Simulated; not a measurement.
# B2H6OSi: single points with varied inputs, part 2 of 2

Gaussian basis; the settings change from run to run. Earlier steps stand in the parts before.

## 7. HSE06/aug-cc-pVTZ

This run has multiplicity 3, atoms shaken by 0.08 Å, D3(BJ) with three-body dispersion.

Input file in.yaml:

```yaml
crystal:
  periodic: [false, false, false]
  atoms:
    - {symbol: B, position_ang: [-1.650240, 1.138054, 0.156802]}
    - {symbol: Si, position_ang: [0.545334, 0.745984, -0.101942]}
    - {symbol: B, position_ang: [0.648091, -1.403141, 0.324990]}
    - {symbol: O, position_ang: [1.047748, -2.090043, -0.520050]}
    - {symbol: H, position_ang: [-2.473290, 0.972469, -0.626146]}
    - {symbol: H, position_ang: [-1.855160, 1.121912, 1.527717]}
    - {symbol: H, position_ang: [0.635613, 1.064288, -1.517364]}
    - {symbol: H, position_ang: [1.224183, 1.735990, 0.741357]}
    - {symbol: H, position_ang: [0.782966, -1.663564, 1.446648]}
    - {symbol: H, position_ang: [0.874088, -1.680998, -1.442189]}
basis:
  gaussian: {orbitals: aug-cc-pVTZ}
magnetization: {spin_polarized: true, initial_magnetization: 2}
hamiltonian: {xc: {name: HSE06}, dispersion: d3bjatm}
output: {forces: true}
```

Run with:

```
$ dft run in.yaml --threads 2 --pin off --events-out ev --progress --plain --max-ram 4352MiB
```

Output:

```text
Functional definition: HSE06
  name "HSE06"
  cite "Heyd, Scuseria & Ernzerhof, J. Chem. Phys. 118, 8207 (2003) doi:10.1063/1.1564060"
  cite "Krukau, Vydrov, Izmaylov & Scuseria, J. Chem. Phys. 125, 224106 (2006) doi:10.1063/1.2404663"
  cite "Heyd & Scuseria, J. Chem. Phys. 120, 7274 (2004) doi:10.1063/1.1668634"
  cite "Ernzerhof & Perdew, J. Chem. Phys. 109, 3313 (1998) doi:10.1063/1.476928"
  cite "Perdew, Burke & Ernzerhof, Phys. Rev. Lett. 77, 3865 (1996) doi:10.1103/PhysRevLett.77.3865"
  parent pbe
  parameter a = 0.25
  parameter omega = 0.11/bohr
  # The whole range is PBE's own exchange, as in plane waves. The composition of these papers is wPBEh.
  exchange = pbe_x - a*pbe_x_sr(omega) + a*exact_x_sr(omega)
  correlation = pbe_c
1427 factors; their error is unknown
151 factors; integrals over basis functions are off by at most 2.3e-6 eV
mean field evaluation 1: about -11356.9993 eV, gradient 3.9e1 eV
mean field evaluation 2: about -11350.5530 eV, gradient 5.7e1 eV
mean field evaluation 4: about -11363.2409 eV, gradient 3.7e0 eV
mean field evaluation 8: about -11363.3573 eV, gradient 1.5e-1 eV
mean field evaluation 16: about -11363.3882 eV, gradient 1.1e-3 eV
mean field -11363.38817415 eV, -417.5968130187 hartree, gradient 6.1e-5 eV, S^2 2.014003; 0 other end points of the search recorded, 0 dependent functions left out
the calculation of the forces begins
reference -11363.38826752 eV, -417.5968164502 hartree; 20, 18 occupied and 306, 308 virtual orbitals, 1427 factors
Total energy: -11363.51879627 eV, -417.6016132931 hartree
Atom 0 at    -1.650240     1.138054     0.156802 Å, force     0.214050    -0.002124     3.522549 eV/Å
Atom 1 at     0.545334     0.745984    -0.101942 Å, force    -1.866289    -1.157233     1.028727 eV/Å
Atom 2 at     0.648091    -1.403141     0.324990 Å, force    -3.162922    10.120838     9.938937 eV/Å
Atom 3 at     1.047748    -2.090043    -0.520050 Å, force     3.151028    -7.350904   -13.059399 eV/Å
Atom 4 at    -2.473290     0.972469    -0.626146 Å, force    -0.361483    -0.276541    -1.186845 eV/Å
Atom 5 at    -1.855160     1.121912     1.527717 Å, force     0.946937     0.017579    -2.449605 eV/Å
Atom 6 at     0.635613     1.064288    -1.517364 Å, force     0.341148     0.212655    -0.871016 eV/Å
Atom 7 at     1.224183     1.735990     0.741357 Å, force     0.357922     0.207390     0.200793 eV/Å
Atom 8 at     0.782966    -1.663564     1.446648 Å, force    -0.462338    -0.341699     1.067361 eV/Å
Atom 9 at     0.874088    -1.680998    -1.442189 Å, force     0.841949    -1.429961     1.808498 eV/Å
Dipole moment:     0.585047    -0.377611    -0.377351 e Å
```

Wall time 15 s (2 threads of Intel Xeon Platinum 8488C, shared host); peak memory 1.3 GiB.

Largest force 15.314 eV/Å, dipole 3.80 D, ⟨S²⟩ 2.014.

## 8. BHLYP/def2-TZVPD

Options: charge +1, multiplicity 2, D3(BJ) dispersion.

Input file in.yaml:

```yaml
crystal:
  periodic: [false, false, false]
  atoms:
    - {symbol: B, position_ang: [-1.526536, 1.034536, 0.326612]}
    - {symbol: Si, position_ang: [0.407091, 0.781513, -0.095966]}
    - {symbol: B, position_ang: [0.772040, -1.186467, 0.328606]}
    - {symbol: O, position_ang: [0.935662, -2.118476, -0.632507]}
    - {symbol: H, position_ang: [-2.369603, 0.877132, -0.507223]}
    - {symbol: H, position_ang: [-1.886695, 1.259342, 1.444342]}
    - {symbol: H, position_ang: [0.725350, 1.034444, -1.535637]}
    - {symbol: H, position_ang: [1.300567, 1.627495, 0.746079]}
    - {symbol: H, position_ang: [0.840145, -1.586370, 1.457362]}
    - {symbol: H, position_ang: [0.885078, -1.774349, -1.528870]}
basis:
  gaussian: {orbitals: def2-TZVPD}
total_charge: 1
magnetization: {spin_polarized: true, initial_magnetization: 1}
hamiltonian: {xc: {name: BHLYP}, dispersion: d3bj}
```

The command is unchanged.

Output:

```text
Functional definition: BHLYP
  name "BHLYP"
  cite "Becke, J. Chem. Phys. 98, 1372 (1993) doi:10.1063/1.464304"
  cite "Becke, Phys. Rev. A 38, 3098 (1988) doi:10.1103/PhysRevA.38.3098"
  cite "Lee, Yang & Parr, Phys. Rev. B 37, 785 (1988) doi:10.1103/PhysRevB.37.785"
  parameter a = 0.5
  exchange = (1 - a)*b88_x + a*exact_x
  correlation = lyp_c
1240 factors; their error is unknown
mean field evaluation 1: about -11357.0904 eV, gradient 4.7e1 eV
mean field evaluation 2: about -11338.3455 eV, gradient 8.0e1 eV
mean field evaluation 4: about -11364.7376 eV, gradient 2.2e0 eV
mean field evaluation 8: about -11364.8138 eV, gradient 2.5e-1 eV
mean field evaluation 16: about -11364.8404 eV, gradient 3.3e-3 eV
mean field -11364.84044720 eV, -417.6501830692 hartree, gradient 4.0e-5 eV, S^2 0.770058; 2 other end points of the search recorded, 0 dependent functions left out
reference -11364.84065093 eV, -417.6501905559 hartree; 19, 18 occupied and 192, 193 virtual orbitals, 1240 factors
Total energy: -11365.09912656 eV, -417.6596893601 hartree
```

Wall time 7.5 s (2 threads of Intel Xeon Platinum 8488C, shared host); peak memory 0.6 GiB.

⟨S²⟩ 0.770.

## 9. B3LYP/6-31G*

This run has D3(BJ) with three-body dispersion.

in.yaml: that of step 8 with these lines changed.

```diff
@@ -14,5 +14,3 @@
 basis:
-  gaussian: {orbitals: def2-TZVPD}
-total_charge: 1
-magnetization: {spin_polarized: true, initial_magnetization: 1}
-hamiltonian: {xc: {name: BHLYP}, dispersion: d3bj}
+  gaussian: {orbitals: "6-31G*"}
+hamiltonian: {xc: {name: B3LYP}, dispersion: d3bjatm}
```

The command is unchanged.

Output, cut to the lines that bear on the results:

```text
Functional definition: B3LYP
  name "B3LYP"
  cite "Stephens, Devlin, Chabalowski & Frisch, J. Phys. Chem. 98, 11623 (1994) doi:10.1021/j100096a001"
  cite "Becke, Phys. Rev. A 38, 3098 (1988) doi:10.1103/PhysRevA.38.3098"
  cite "Lee, Yang & Parr, Phys. Rev. B 37, 785 (1988) doi:10.1103/PhysRevB.37.785"
  cite "Vosko, Wilk & Nusair, Can. J. Phys. 58, 1200 (1980) doi:10.1139/p80-159"
[...]
763 factors; integrals over basis functions are off by at most 9.7e-4 eV
[...]
mean field -11374.89067356 eV, -418.0195220757 hartree, gradient 7.0e-5 eV, S^2 0.000000; 0 other end points of the search recorded, 0 dependent functions left out
reference -11374.89092221 eV, -418.0195312131 hartree; 19, 19 occupied and 57, 57 virtual orbitals, 763 factors
Total energy: -11375.20874557 eV, -418.0312110063 hartree
```

It took 0.9 s on 2 threads of Intel Xeon Platinum 8488C, shared host.

## 10. B97/pcseg-2

This run has unrestricted orbitals, high accuracy.

in.yaml: that of step 9 with these lines changed.

```diff
@@ -14,3 +14,6 @@
 basis:
-  gaussian: {orbitals: "6-31G*"}
-hamiltonian: {xc: {name: B3LYP}, dispersion: d3bjatm}
+  gaussian: {orbitals: pcseg-2}
+magnetization: {spin_polarized: true, initial_magnetization: 0}
+hamiltonian: {xc: {name: B97}}
+accuracy: high
+output: {forces: true}
```

Launched as before.

Output, cut to the lines that bear on the results:

```text
Functional definition: B97
  name "B97"
  cite "Becke, J. Chem. Phys. 107, 8554 (1997) doi:10.1063/1.475007"
[...]
      + integral(e_c_pw_opposite_spin*poly(b97_u_opposite, cos0, cos1, cos2))
3766 factors; integrals over basis functions are off by at most 3.1e-8 eV
[...]
mean field -11374.40741778 eV, -418.0017627531 hartree, gradient 7.4e-8 eV, S^2 0.000000; 0 other end points of the search recorded, 0 dependent functions left out
[...]
reference -11374.40742083 eV, -418.0017628653 hartree; 19, 19 occupied and 189, 189 virtual orbitals, 3766 factors
Total energy: -11374.40742083 eV, -418.0017628653 hartree
Atom 0 at    -1.526536     1.034536     0.326612 Å, force    -0.154269     0.034114     0.032661 eV/Å
Atom 1 at     0.407091     0.781513    -0.095966 Å, force     0.099106     0.120367    -0.034916 eV/Å
Atom 2 at     0.772040    -1.186467     0.328606 Å, force     0.011981     0.022618     0.208318 eV/Å
Atom 3 at     0.935662    -2.118476    -0.632507 Å, force     0.024330    -0.136085    -0.183743 eV/Å
Atom 4 at    -2.369603     0.877132    -0.507223 Å, force     0.021473     0.006555     0.033635 eV/Å
Atom 5 at    -1.886695     1.259342     1.444342 Å, force     0.003264    -0.006442    -0.040847 eV/Å
Atom 6 at     0.725350     1.034444    -1.535637 Å, force    -0.001233    -0.002915     0.023791 eV/Å
Atom 7 at     1.300567     1.627495     0.746079 Å, force    -0.011139    -0.008701    -0.017932 eV/Å
Atom 8 at     0.840145    -1.586370     1.457362 Å, force    -0.002347     0.009788    -0.034489 eV/Å
Atom 9 at     0.885078    -1.774349    -1.528870 Å, force     0.008834    -0.039298     0.013523 eV/Å
Dipole moment:    -0.018034     0.060189    -0.239184 e Å
```

It took 46 s on 2 threads of Intel Xeon Platinum 8488C, shared host; peak memory 1.8 GiB.

Largest force 0.230 eV/Å, dipole 1.19 D, ⟨S²⟩ 0.000.

## 11. The runs in one table

```
                 level  charge  multiplicity  geometry  functions  energy (eV)   time
      RPBE/def2-mTZVPP       0             1   relaxed        119   -11376.437  1.4 s
      HSE06/def2-TZVPP       0             1   relaxed        219   -11368.350  2.4 s
B2GP-PLYP/x2c-TZVPPall      -1             2   relaxed        219   -11387.084   21 s
   PBE-QIDH/cc-pVTZ-DK       0             1   relaxed        208   -11383.917   38 s
     wB97/ANO-RCC-VTZP       0             1   relaxed        208   -11394.055   16 s
     HSE06/aug-cc-pVTZ       0             3    shaken        326   -11363.519   15 s
      BHLYP/def2-TZVPD       1             2   relaxed        211   -11365.099  7.5 s
          B3LYP/6-31G*       0             1   relaxed         76   -11375.209  0.9 s
           B97/pcseg-2       0             1   relaxed        208   -11374.407   46 s
```

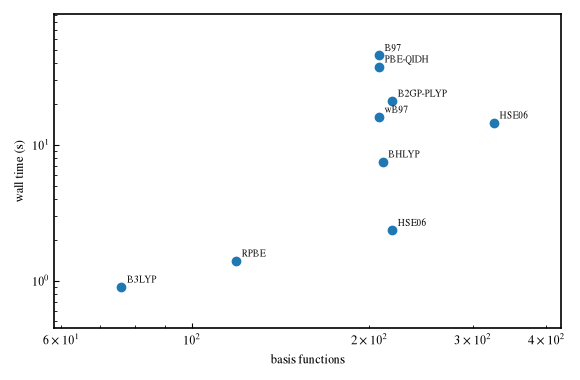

Wall time against the number of basis functions (shared host).

## 12. Summary of results

What follows sums up all 2 parts.

```
                                         quantity                value
                                             runs                    9
                                         quickest  B3LYP/6-31G*, 0.9 s
                                          slowest    B97/pcseg-2, 46 s
spread of total energies, same state and geometry              25.7 eV
                  dipole, same state and geometry       1.18 to 1.21 D
```

In words: B97/pcseg-2 took 51 times as long as B3LYP/6-31G*. The jobs differ in tasks and options as well as level. The totals spread over 26 eV; they can't be compared across methods or bases. Some of these runs are scalar-relativistic and others not, which shifts the totals of all-electron atoms past neon by eV; core potentials, where a basis has them, take the core out of the total altogether. At the PBE0-D4/def2-TZVP geometry and in the same state, runs without warnings or point charges leave forces up to 0.73 eV/Å (RPBE/def2-mTZVPP). At that geometry and state the dipole changes by 3 % between the lowest and highest value.
